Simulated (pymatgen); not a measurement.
# EuAl₉Co₂: X-ray and neutron lines compared

EuAl₉Co₂ in the hexagonal space group P6/mmm; a = 7.865 Å and c = 3.898 Å. The two patterns below are simulations from the same structure, for Cu Kα₁ radiation (1.5406 Å) and neutrons of 2.41 Å (without magnetic scattering). The axis d doesn’t depend on the wavelength, so lines of the same planes stand at the same place.

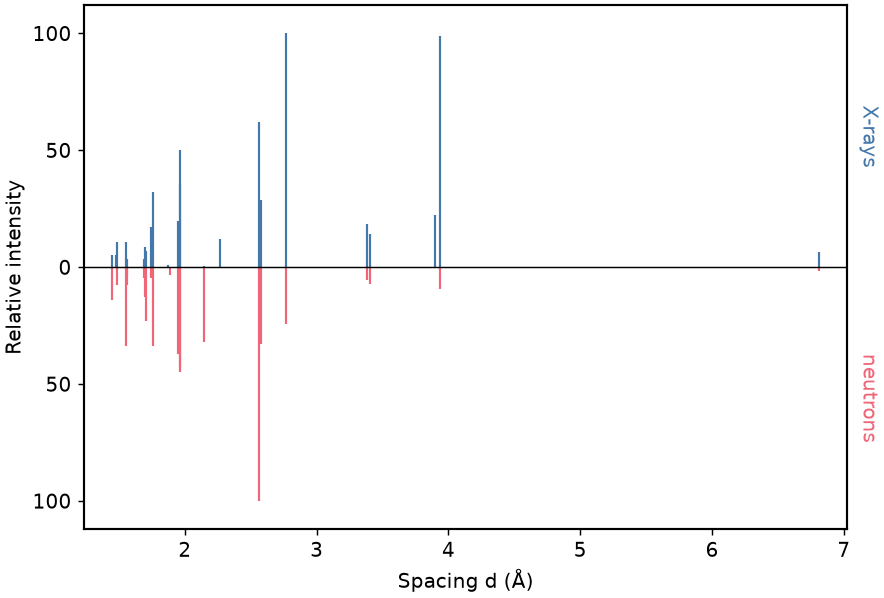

In the range that both cover, (111) (d = 2.768 Å) is the strongest line with X-rays and (201) (d = 2.565 Å) with neutrons. (201) goes from 62 % with X-rays to 100 % with neutrons. (110) goes from 99 % with X-rays to 9 % with neutrons. X-rays scatter from electrons, so Eu with 63 of them outweighs Al with 13, and the atoms' scattering falls off towards small d. Neutrons scatter from nuclei, without such a fall-off, and with scattering lengths that have nothing to do with the number of electrons: 7.2 fm for Eu, 2.5 fm for Co and 3.4 fm for Al. The X-ray pattern was computed with B factors of 0.8 to 2.0 Å², the neutron pattern with the atoms at rest. Both patterns are scaled to their strongest line in the range shown; lines under about 0.5 % are missing.

Wall times of the underlying runs (pymatgen, EuAl9Co2), all on 1 thread of Arm Neoverse V1, shared host:

| run | wall time |
| --- | --- |
| X-ray powder pattern | 1.5 s |
| neutron powder pattern | 1.5 s |
